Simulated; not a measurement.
Run report: Al3Ge2Ru, geometry relaxation (part 1 of 2)

System: Al3Ge2Ru (P-6m2, 6 atoms in the cell).
Method: DFT PBE, scalar-relativistic, plane waves, PAW, no spin polarisation.

The structure was made by a generator, so it may or may not be a known phase. Figures and captions count atoms from 1; the log counts them from 0 in places.

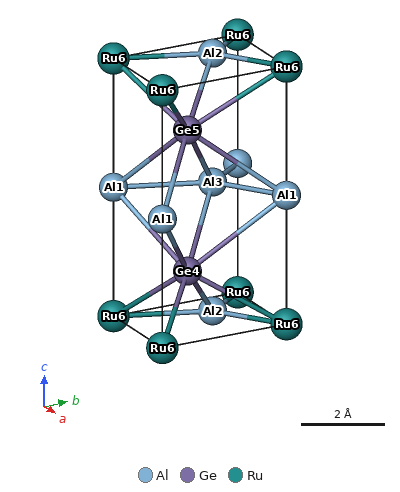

**Figure 1.** The structure as given in the input (ball-and-stick view of the cell of the calculation, seen slightly off an axis; atoms are numbered from 1 in the order of the input).

### Results in brief

- outcome: converged
- space group (tolerance 0.01 Å): P-6m2 (187)
- electrons treated: 53
- free energy: −16080.0090 eV
- Fermi energy: 11.440 eV
- gap on the k-point mesh: none (metallic)
- pressure: 0.05 GPa
- final volume: 99.63 Å³
- largest force (length of the vector) at the end: 0.001 eV/Å
- final cell: a = 4.593 Å, b = 4.593 Å, c = 5.454 Å, α = 90.00°, β = 90.00°, γ = 120.00°
- hardware: 1 thread of Arm Neoverse V2, 24 GiB of memory available, shared host
- wall time: 61 s
- peak memory: 0.37 GiB

### Input
```yaml
crystal:
  lattice:
    - [4.3410823211, 0.0, 0.0]
    - [-2.1705411606, 3.75948757, 0.0]
    - [0.0, 0.0, 6.3810475452]
  atoms:
    - { symbol: Al, position: [0.0, 0.0, 0.5] }
    - { symbol: Al, position: [0.3333333333, 0.6666666667, 0.0] }
    - { symbol: Al, position: [0.3333333333, 0.6666666667, 0.5] }
    - { symbol: Ge, position: [0.6666666667, 0.3333333333, 0.2263448508] }
    - { symbol: Ge, position: [0.6666666667, 0.3333333333, 0.7736551492] }
    - { symbol: Ru, position: [0.0, 0.0, 0.0] }
basis:
  ecutwfc: 420
kpoints:
  mp_grid: { grid: [6, 6, 4] }
hamiltonian:
  xc: pbe
scf:
  occupations: { method: gaussian, width: 0.1 }
  lower_state_search: "off"
output:
  forces: true
  stress: true
  eigenvalues: true
relax:
  adjacent_minimum: "off"
  f_tol: 0.04
  max_steps: 70
  cell: { stress_tol: 0.4 }
```

Launch command:
```bash
dft run input.yaml --threads 1 --pin off --max-ram 2560MiB --backend cpu --events-out ev --progress --plain --runs-dir out
```

### The program's output
```
Engine: dft, aarch64-unknown-linux-gnu
Pseudopotentials: kind: paw
Pseudopotential: Al, paw, valence charge 3, recommended cutoff 420 eV (normal), Al.paw
Pseudopotential: Ge, paw, valence charge 14, recommended cutoff 420 eV (normal), Ge.paw
Pseudopotential: Ru, paw, valence charge 16, recommended cutoff 420 eV (normal), Ru.paw
Functional definition: PBE
  parameter kappa = 0.804
  parameter beta = 0.06672455060314922
  exchange = pbe_x(kappa = kappa, mu = beta*pi^2/3)
  correlation = pbe_c(beta = beta)
Crystal: 6 atoms, lattice volume = 104.140 Å³
Basis set: ecut = 420 eV, 2031 PW (Γ), exchange–correlation on 60×60×90 points (8 copies of the dense FFT grid, shifted against one another)
Bands: 33, of which v1, the nominal top of the filled ones, is band 27 counted from 1 (26 counted from 0)
Symmetry: 12 space group operations
Space group: P-6m2 (ITA 187), of the structure as read, at distance tolerance 4.7e-5 Å
k-points: 21 of 144 (time reversal used)
Non-local potential: Al, projectors of the file, l = 0: 2, l = 1: 2, l = 2: 1
Non-local potential: Ge, projectors of the file, l = 0: 2, l = 1: 2, l = 2: 3, l = 3: 1
Non-local potential: Ru, projectors of the file, l = 0: 3, l = 1: 2, l = 2: 2, l = 3: 1
PAW form: soft (Blöchl's): semilocal exchange-correlation on the pseudo side does not see the compensation charge
PAW one-centre angular grid: Al, 110 points (default); XC on 64 Gauss nodes
PAW one-centre angular grid: Ge, 590 points (default); XC on 64 Gauss nodes
PAW one-centre angular grid: Ru, 590 points (default); XC on 64 Gauss nodes
Initial density: superposition of atomic densities (neutral atoms: chi_scale 0, normalization atom), corrected by the library's trained network
Initial wavefunctions: pseudopotential atomic-orbital guess
Functional: x = pbe(κ = 0.804, μ = 0.2195149727645171), c = pbe(β = 0.06672455060314922)
SCF iter   1: F=—  HF=-16079.836881 eV  |F-HF|=—  |Δ(HF+E_count)|=         —  Δρ=6.54e-3  dr2=7.08e-2  ethr=1.77e-3  ⟨swp⟩=6.7  Hψ=2901  notcnv=0
preconditioner: auto → Kerker (q_TF=auto, 2.438 Å⁻¹)  [metal: Δε(μ)=0.072 eV  Ē_g=6.244 eV  σ=0.100 eV  W_gap=0.36  n_scr=22 (ndim 8)  ℏωp=18.2 eV  f_vac=0.000  D(μ)=3.35/eV (n_scr^D=22)]
SCF iter   2: F=—  HF=-16079.832299 eV  |F-HF|=—  |Δ(HF+E_count)|=   4.58e-3  Δρ=2.65e-3  dr2=1.28e-2  ethr=1.34e-4  ⟨swp⟩=1.0  Hψ=861  notcnv=0
SCF iter   3: F=—  HF=-16079.831407 eV  |F-HF|=—  |Δ(HF+E_count)|=   8.92e-4  Δρ=6.32e-4  dr2=7.84e-4  ethr=2.41e-5  ⟨swp⟩=1.8  Hψ=696  notcnv=0
SCF iter   4: F=—  HF=-16079.831306 eV  |F-HF|=—  |Δ(HF+E_count)|=   1.02e-4  Δρ=1.33e-4  dr2=2.15e-5  ethr=1.48e-6  ⟨swp⟩=2.0  Hψ=866  notcnv=0
SCF iter   5: F=—  HF=-16079.831158 eV  |F-HF|=—  |Δ(HF+E_count)|=   1.47e-4  Δρ=4.99e-5  dr2=2.53e-6  ethr=4.06e-8  ⟨swp⟩=2.0  Hψ=1145  notcnv=0
SCF iter   6: F=—  HF=-16079.831157 eV  |F-HF|=—  |Δ(HF+E_count)|=   1.38e-6  Δρ=1.89e-5  dr2=3.73e-7  ethr=4.77e-9  ⟨swp⟩=2.0  Hψ=1144  notcnv=0
SCF iter   7: F=-16079.831157 eV  HF=-16079.831157 eV  |F-HF|=8.53e-9  |Δ(HF+E_count)|=   2.37e-7  Δρ=6.51e-6  dr2=3.98e-8  ethr=1.89e-10  ⟨swp⟩=8.0  Hψ=2743  notcnv=0
SCF 1 converged in 7 iterations: F = -16079.831157 eV  dr2 = 3.98e-8
  greatest PAW one-centre occupation: 0.999 electrons in one spin orbital (limit 2), on the Ru atom at site 5 (counted from 0), in its partial waves of l = 0
relax step   1: F+E_penalty+E_count = -16079.83115674 eV  Δ(F+E_penalty+E_count) = +0.000e0 eV  max|allowed force component| = 1.224e-1 eV/Å  Δτ_max = 0.0000 Å  P = +0.036 GPa  Ω = 104.140 Å³  (7 SCF iters, dr2 threshold 1.00e-7 eV, accepted)
Crystal: 6 atoms, lattice volume = 102.582 Å³
Basis set: ecut = 420 eV, 2007 PW (Γ), exchange–correlation on 60×60×90 points (8 copies of the dense FFT grid, shifted against one another)
Initial density: handed on by an earlier stage of this run
Initial wavefunctions: those handed on with the density
iter 1 solved again at ethr=2.01e-5 eV; its pass at ethr=3.10e-3 eV (dr2=1.06e-2 eV) is discarded
SCF iter   1: F=—  HF=-16079.862435 eV  |F-HF|=—  |Δ(HF+E_count)|=         —  Δρ=2.70e-3  dr2=1.06e-2  ethr=2.01e-5  ⟨swp⟩=1.9  Hψ=3729  notcnv=0
preconditioner: auto → Kerker (q_TF=auto, 2.444 Å⁻¹)  [metal: Δε(μ)=0.055 eV  Ē_g=6.299 eV  σ=0.100 eV  W_gap=0.28  n_scr=22 (ndim 8)  ℏωp=18.3 eV  f_vac=0.000  D(μ)=3.94/eV (n_scr^D=34)]
SCF iter   2: F=—  HF=-16079.860973 eV  |F-HF|=—  |Δ(HF+E_count)|=   1.46e-3  Δρ=1.48e-3  dr2=3.39e-3  ethr=2.00e-5  ⟨swp⟩=1.0  Hψ=693  notcnv=0
SCF iter   3: F=—  HF=-16079.860172 eV  |F-HF|=—  |Δ(HF+E_count)|=   8.01e-4  Δρ=2.91e-4  dr2=1.05e-4  ethr=6.39e-6  ⟨swp⟩=2.4  Hψ=1009  notcnv=0
SCF iter   4: F=—  HF=-16079.859998 eV  |F-HF|=—  |Δ(HF+E_count)|=   1.74e-4  Δρ=1.10e-4  dr2=1.09e-5  ethr=1.97e-7  ⟨swp⟩=2.0  Hψ=1204  notcnv=0
SCF iter   5: F=—  HF=-16079.859985 eV  |F-HF|=—  |Δ(HF+E_count)|=   1.22e-5  Δρ=3.61e-5  dr2=1.32e-6  ethr=2.06e-8  ⟨swp⟩=2.0  Hψ=1107  notcnv=0
SCF iter   6: F=-16079.859985 eV  HF=-16079.859985 eV  |F-HF|=5.44e-8  |Δ(HF+E_count)|=   9.70e-8  Δρ=1.03e-5  dr2=1.31e-7  ethr=1.13e-9  ⟨swp⟩=5.2  Hψ=2674  notcnv=0
SCF 2 converged in 6 iterations: F = -16079.859985 eV  dr2 = 1.31e-7
relax step   2: F+E_penalty+E_count = -16079.85998535 eV  Δ(F+E_penalty+E_count) = -2.883e-2 eV  max|allowed force component| = 1.216e-1 eV/Å  Δτ_max = 0.0135 Å  P = +0.750 GPa  Ω = 102.582 Å³  energy of the carried Pulay correction = +4.510e-4 eV  (6 SCF iters, dr2 threshold 6.00e-7 eV, accepted)
Crystal: 6 atoms, lattice volume = 100.904 Å³
Basis set: ecut = 420 eV, 1969 PW (Γ), exchange–correlation on 60×60×90 points (8 copies of the dense FFT grid, shifted against one another)
iter 1 solved again at ethr=2.40e-4 eV; its pass at ethr=3.10e-3 eV (dr2=1.27e-1 eV) is discarded
SCF iter   1: F=—  HF=-16079.952693 eV  |F-HF|=—  |Δ(HF+E_count)|=         —  Δρ=8.05e-3  dr2=1.23e-1  ethr=2.40e-4  ⟨swp⟩=1.0  Hψ=3976  notcnv=0
preconditioner: auto → Kerker (q_TF=auto, 2.451 Å⁻¹)  [metal: Δε(μ)=0.004 eV  Ē_g=6.341 eV  σ=0.100 eV  W_gap=0.02  n_scr=22 (ndim 8)  ℏωp=18.5 eV  f_vac=0.000  D(μ)=4.44/eV (n_scr^D=34)]
SCF iter   2: F=—  HF=-16079.940772 eV  |F-HF|=—  |Δ(HF+E_count)|=   1.19e-2  Δρ=4.07e-3  dr2=3.12e-2  ethr=2.32e-4  ⟨swp⟩=1.0  Hψ=693  notcnv=0
SCF iter   3: F=—  HF=-16079.935523 eV  |F-HF|=—  |Δ(HF+E_count)|=   5.25e-3  Δρ=8.63e-4  dr2=1.07e-3  ethr=5.89e-5  ⟨swp⟩=1.4  Hψ=727  notcnv=0
SCF iter   4: F=—  HF=-16079.935332 eV  |F-HF|=—  |Δ(HF+E_count)|=   1.91e-4  Δρ=3.48e-4  dr2=9.08e-5  ethr=2.02e-6  ⟨swp⟩=2.0  Hψ=1165  notcnv=0
SCF iter   5: F=—  HF=-16079.935026 eV  |F-HF|=—  |Δ(HF+E_count)|=   3.06e-4  Δρ=1.13e-4  dr2=1.24e-5  ethr=1.71e-7  ⟨swp⟩=2.0  Hψ=1190  notcnv=0
SCF iter   6: F=—  HF=-16079.935025 eV  |F-HF|=—  |Δ(HF+E_count)|=   1.04e-6  Δρ=2.53e-5  dr2=5.97e-7  ethr=1.13e-9  ⟨swp⟩=4.3  Hψ=3507  notcnv=0
SCF iter   7: F=-16079.935025 eV  HF=-16079.935025 eV  |F-HF|=8.79e-8  |Δ(HF+E_count)|=   4.66e-7  Δρ=6.77e-6  dr2=5.65e-8  ethr=1.13e-9  ⟨swp⟩=4.7  Hψ=2487  notcnv=0
SCF 3 converged in 7 iterations: F = -16079.935025 eV  dr2 = 5.65e-8
relax step   3: F+E_penalty+E_count = -16079.93502481 eV  Δ(F+E_penalty+E_count) = -7.504e-2 eV  max|allowed force component| = 2.604e-1 eV/Å  Δτ_max = 0.0174 Å  P = +0.864 GPa  Ω = 100.904 Å³  energy of the carried Pulay correction = +9.442e-4 eV  (7 SCF iters, dr2 threshold 6.00e-7 eV, accepted)
Crystal: 6 atoms, lattice volume = 99.474 Å³
Basis set: ecut = 420 eV, 1897 PW (Γ), exchange–correlation on 60×60×90 points (8 copies of the dense FFT grid, shifted against one another)
iter 1 solved again at ethr=1.10e-4 eV; its pass at ethr=3.10e-3 eV (dr2=5.85e-2 eV) is discarded
SCF iter   1: F=—  HF=-16079.971145 eV  |F-HF|=—  |Δ(HF+E_count)|=         —  Δρ=8.00e-3  dr2=5.67e-2  ethr=1.10e-4  ⟨swp⟩=1.0  Hψ=3877  notcnv=0
preconditioner: auto → Kerker (q_TF=auto, 2.457 Å⁻¹)  [metal: Δε(μ)=0.033 eV  Ē_g=15.508 eV  σ=0.100 eV  W_gap=0.18  n_scr=22 (ndim 8)  ℏωp=25.0 eV  f_vac=0.000  D(μ)=7.53/eV (n_scr^D=84)]
SCF iter   2: F=—  HF=-16079.963093 eV  |F-HF|=—  |Δ(HF+E_count)|=   8.05e-3  Δρ=4.63e-3  dr2=2.18e-2  ethr=1.07e-4  ⟨swp⟩=1.0  Hψ=693  notcnv=0
SCF iter   3: F=—  HF=-16079.957669 eV  |F-HF|=—  |Δ(HF+E_count)|=   5.42e-3  Δρ=5.30e-4  dr2=3.20e-4  ethr=4.11e-5  ⟨swp⟩=2.2  Hψ=842  notcnv=0
SCF iter   4: F=—  HF=-16079.957469 eV  |F-HF|=—  |Δ(HF+E_count)|=   2.00e-4  Δρ=1.41e-4  dr2=1.86e-5  ethr=6.03e-7  ⟨swp⟩=2.1  Hψ=1235  notcnv=0
SCF iter   5: F=—  HF=-16079.957468 eV  |F-HF|=—  |Δ(HF+E_count)|=   1.35e-6  Δρ=6.19e-5  dr2=3.04e-6  ethr=3.52e-8  ⟨swp⟩=2.0  Hψ=1157  notcnv=0
SCF iter   6: F=-16079.957464 eV  HF=-16079.957464 eV  |F-HF|=1.46e-7  |Δ(HF+E_count)|=   3.48e-6  Δρ=1.98e-5  dr2=3.53e-7  ethr=1.13e-9  ⟨swp⟩=6.1  Hψ=3116  notcnv=0
SCF 4 converged in 6 iterations: F = -16079.957464 eV  dr2 = 3.53e-7
relax step   4: F+E_penalty+E_count = -16079.95746404 eV  Δ(F+E_penalty+E_count) = -2.244e-2 eV  max|allowed force component| = 3.869e-1 eV/Å  Δτ_max = 0.0457 Å  P = +1.052 GPa  Ω = 99.474 Å³  energy of the carried Pulay correction = +1.371e-3 eV  (6 SCF iters, dr2 threshold 6.00e-7 eV, accepted)
Crystal: 6 atoms, lattice volume = 98.831 Å³
Basis set: ecut = 420 eV, 1907 PW (Γ), exchange–correlation on 60×60×90 points (8 copies of the dense FFT grid, shifted against one another)
iter 1 solved again at ethr=1.46e-4 eV; its pass at ethr=3.10e-3 eV (dr2=7.75e-2 eV) is discarded
SCF iter   1: F=—  HF=-16079.980000 eV  |F-HF|=—  |Δ(HF+E_count)|=         —  Δρ=8.75e-3  dr2=7.79e-2  ethr=1.46e-4  ⟨swp⟩=1.2  Hψ=4041  notcnv=0
preconditioner: auto → Kerker (q_TF=auto, 2.459 Å⁻¹)  [metal: Δε(μ)=0.014 eV  Ē_g=15.517 eV  σ=0.100 eV  W_gap=0.08  n_scr=22 (ndim 8)  ℏωp=25.1 eV  f_vac=0.000  D(μ)=5.51/eV (n_scr^D=58)]
SCF iter   2: F=—  HF=-16079.966085 eV  |F-HF|=—  |Δ(HF+E_count)|=   1.39e-2  Δρ=5.30e-3  dr2=3.16e-2  ethr=1.46e-4  ⟨swp⟩=1.0  Hψ=693  notcnv=0
SCF iter   3: F=—  HF=-16079.957057 eV  |F-HF|=—  |Δ(HF+E_count)|=   9.03e-3  Δρ=6.49e-4  dr2=3.24e-4  ethr=5.97e-5  ⟨swp⟩=2.0  Hψ=855  notcnv=0
SCF iter   4: F=—  HF=-16079.957000 eV  |F-HF|=—  |Δ(HF+E_count)|=   5.73e-5  Δρ=2.16e-4  dr2=3.26e-5  ethr=6.11e-7  ⟨swp⟩=2.1  Hψ=1244  notcnv=0
SCF iter   5: F=—  HF=-16079.956963 eV  |F-HF|=—  |Δ(HF+E_count)|=   3.67e-5  Δρ=9.96e-5  dr2=8.52e-6  ethr=6.16e-8  ⟨swp⟩=2.0  Hψ=1127  notcnv=0
SCF iter   6: F=—  HF=-16079.956962 eV  |F-HF|=—  |Δ(HF+E_count)|=   7.38e-7  Δρ=2.54e-5  dr2=7.83e-7  ethr=1.61e-8  ⟨swp⟩=2.3  Hψ=897  notcnv=0
SCF iter   7: F=-16079.956962 eV  HF=-16079.956962 eV  |F-HF|=2.54e-8  |Δ(HF+E_count)|=   1.28e-7  Δρ=6.01e-6  dr2=3.36e-8  ethr=1.13e-9  ⟨swp⟩=5.0  Hψ=2620  notcnv=0
SCF 5 converged in 7 iterations: F = -16079.956962 eV  dr2 = 3.36e-8
relax step   5: F+E_penalty+E_count = -16079.95696198 eV  Δ(F+E_penalty+E_count) = +5.021e-4 eV  max|allowed force component| = 1.829e-1 eV/Å  Δτ_max = 0.0895 Å  P = +1.050 GPa  Ω = 98.831 Å³  energy of the carried Pulay correction = +1.565e-3 eV  (7 SCF iters, dr2 threshold 6.00e-7 eV, rejected (line search))
Crystal: 6 atoms, lattice volume = 101.967 Å³
Basis set: ecut = 420 eV, 2005 PW (Γ), exchange–correlation on 60×60×90 points (8 copies of the dense FFT grid, shifted against one another)
iter 1 solved again at ethr=2.01e-4 eV; its pass at ethr=3.10e-3 eV (dr2=1.06e-1 eV) is discarded
SCF iter   1: F=—  HF=-16080.004343 eV  |F-HF|=—  |Δ(HF+E_count)|=         —  Δρ=8.51e-3  dr2=1.11e-1  ethr=2.01e-4  ⟨swp⟩=1.0  Hψ=4093  notcnv=0
preconditioner: auto → Kerker (q_TF=auto, 2.446 Å⁻¹)  [metal: Δε(μ)=0.042 eV  Ē_g=6.246 eV  σ=0.100 eV  W_gap=0.23  n_scr=22 (ndim 8)  ℏωp=18.4 eV  f_vac=0.000  D(μ)=6.22/eV (n_scr^D=58)]
SCF iter   2: F=—  HF=-16079.988565 eV  |F-HF|=—  |Δ(HF+E_count)|=   1.58e-2  Δρ=4.81e-3  dr2=3.62e-2  ethr=2.01e-4  ⟨swp⟩=1.0  Hψ=693  notcnv=0
SCF iter   3: F=—  HF=-16079.979389 eV  |F-HF|=—  |Δ(HF+E_count)|=   9.18e-3  Δρ=8.02e-4  dr2=8.03e-4  ethr=6.83e-5  ⟨swp⟩=1.9  Hψ=793  notcnv=0
SCF iter   4: F=—  HF=-16079.979195 eV  |F-HF|=—  |Δ(HF+E_count)|=   1.94e-4  Δρ=1.61e-4  dr2=2.20e-5  ethr=1.52e-6  ⟨swp⟩=2.0  Hψ=1155  notcnv=0
SCF iter   5: F=—  HF=-16079.979097 eV  |F-HF|=—  |Δ(HF+E_count)|=   9.76e-5  Δρ=5.70e-5  dr2=2.64e-6  ethr=4.16e-8  ⟨swp⟩=2.0  Hψ=1179  notcnv=0
SCF iter   6: F=—  HF=-16079.979092 eV  |F-HF|=—  |Δ(HF+E_count)|=   4.93e-6  Δρ=2.24e-5  dr2=5.19e-7  ethr=4.99e-9  ⟨swp⟩=2.0  Hψ=1147  notcnv=0
SCF iter   7: F=—  HF=-16079.979092 eV  |F-HF|=—  |Δ(HF+E_count)|=   3.17e-7  Δρ=6.29e-6  dr2=4.35e-8  ethr=9.79e-10  ⟨swp⟩=2.0  Hψ=1042  notcnv=0
SCF iter   8: F=-16079.979092 eV  HF=-16079.979092 eV  |F-HF|=1.02e-9  |Δ(HF+E_count)|=   8.14e-9  Δρ=1.10e-6  dr2=1.62e-9  ethr=7.25e-12  ⟨swp⟩=4.8  Hψ=2576  notcnv=0
SCF 6 converged in 8 iterations: F = -16079.979092 eV  dr2 = 1.62e-9
relax step   6: F+E_penalty+E_count = -16079.97909211 eV  Δ(F+E_penalty+E_count) = -2.163e-2 eV  max|allowed force component| = 3.098e-2 eV/Å  Δτ_max = 0.0534 Å  P = -1.710 GPa  Ω = 101.967 Å³  energy of the carried Pulay correction = +6.309e-4 eV  (8 SCF iters, accepted)
Crystal: 6 atoms, lattice volume = 99.388 Å³
Basis set: ecut = 420 eV, 1921 PW (Γ), exchange–correlation on 60×60×90 points (8 copies of the dense FFT grid, shifted against one another)
iter 1 solved again at ethr=7.08e-5 eV; its pass at ethr=3.10e-3 eV (dr2=3.75e-2 eV) is discarded
SCF iter   1: F=—  HF=-16080.012521 eV  |F-HF|=—  |Δ(HF+E_count)|=         —  Δρ=4.71e-3  dr2=3.71e-2  ethr=7.08e-5  ⟨swp⟩=1.0  Hψ=3786  notcnv=0
preconditioner: auto → Kerker (q_TF=auto, 2.457 Å⁻¹)  [metal: Δε(μ)=0.017 eV  Ē_g=15.505 eV  σ=0.100 eV  W_gap=0.10  n_scr=22 (ndim 8)  ℏωp=25.0 eV  f_vac=0.000  D(μ)=5.61/eV (n_scr^D=58)]
SCF iter   2: F=—  HF=-16080.008679 eV  |F-HF|=—  |Δ(HF+E_count)|=   3.84e-3  Δρ=2.40e-3  dr2=9.87e-3  ethr=7.00e-5  ⟨swp⟩=1.0  Hψ=693  notcnv=0
SCF iter   3: F=—  HF=-16080.006999 eV  |F-HF|=—  |Δ(HF+E_count)|=   1.68e-3  Δρ=4.57e-4  dr2=2.79e-4  ethr=1.86e-5  ⟨swp⟩=1.6  Hψ=721  notcnv=0
SCF iter   4: F=—  HF=-16080.006876 eV  |F-HF|=—  |Δ(HF+E_count)|=   1.23e-4  Δρ=2.10e-4  dr2=2.85e-5  ethr=5.26e-7  ⟨swp⟩=2.0  Hψ=1189  notcnv=0
SCF iter   5: F=—  HF=-16080.006823 eV  |F-HF|=—  |Δ(HF+E_count)|=   5.32e-5  Δρ=5.96e-5  dr2=2.93e-6  ethr=5.38e-8  ⟨swp⟩=2.0  Hψ=1203  notcnv=0
SCF iter   6: F=-16080.006823 eV  HF=-16080.006823 eV  |F-HF|=2.76e-7  |Δ(HF+E_count)|=   3.63e-7  Δρ=1.55e-5  dr2=2.66e-7  ethr=1.13e-9  ⟨swp⟩=5.5  Hψ=3016  notcnv=0
SCF 7 converged in 6 iterations: F = -16080.006823 eV  dr2 = 2.66e-7
relax step   7: F+E_penalty+E_count = -16080.00682262 eV  Δ(F+E_penalty+E_count) = -2.773e-2 eV  max|allowed force component| = 5.454e-2 eV/Å  Δτ_max = 0.0245 Å  P = +0.201 GPa  Ω = 99.388 Å³  energy of the carried Pulay correction = +1.397e-3 eV  (6 SCF iters, dr2 threshold 6.00e-7 eV, accepted)
Crystal: 6 atoms, lattice volume = 99.633 Å³
Basis set: ecut = 420 eV, 1945 PW (Γ), exchange–correlation on 60×60×90 points (8 copies of the dense FFT grid, shifted against one another)
iter 1 solved again at ethr=9.67e-7 eV; its pass at ethr=3.10e-3 eV (dr2=5.12e-4 eV) is discarded
```
